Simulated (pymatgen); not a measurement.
# What a change of the lattice constants does to the lines of MgH₄Cl₂O₂

MgH₄Cl₂O₂ (space group C2/m, No. 12), a = 7.389 Å, b = 8.550 Å, c = 3.649 Å and β = 99.0°. Kinematic patterns for Co Kα radiation (1.7903 Å), computed for this cell and for copies with all axes scaled by −2.0 % and −1.0 %.

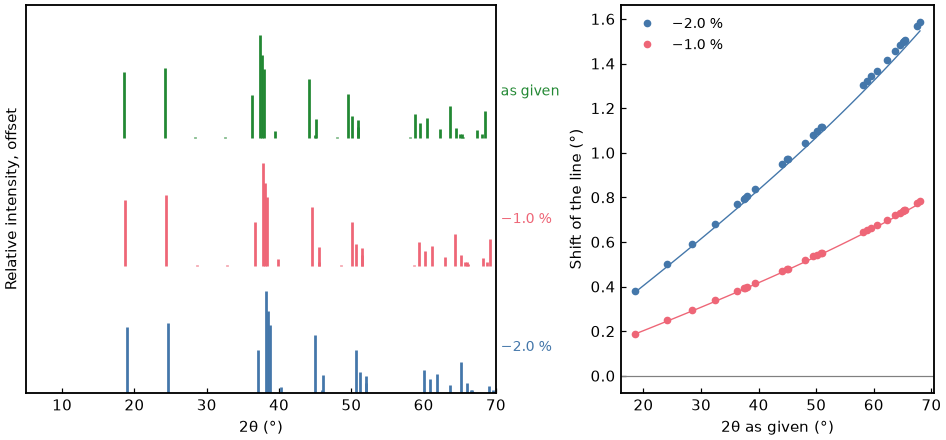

When every axis shrinks by 2.0 %, (110) at 18.56° moves by 0.38° and (222̄) at 68.01° by 1.58°. Differentiating Bragg's law gives Δ(2θ) = −2 tan θ · Δd/d (the curves on the right), so the same strain shifts lines at high angles most. That's why lattice constants are best taken from them.

Measured cost of the runs behind these results (pymatgen, X-ray powder pattern, MgH4Cl2O2): 3 runs, 1.1 to 1.6 s each, on 1 thread of Intel Xeon 6975P-C (Granite Rapids), shared host.
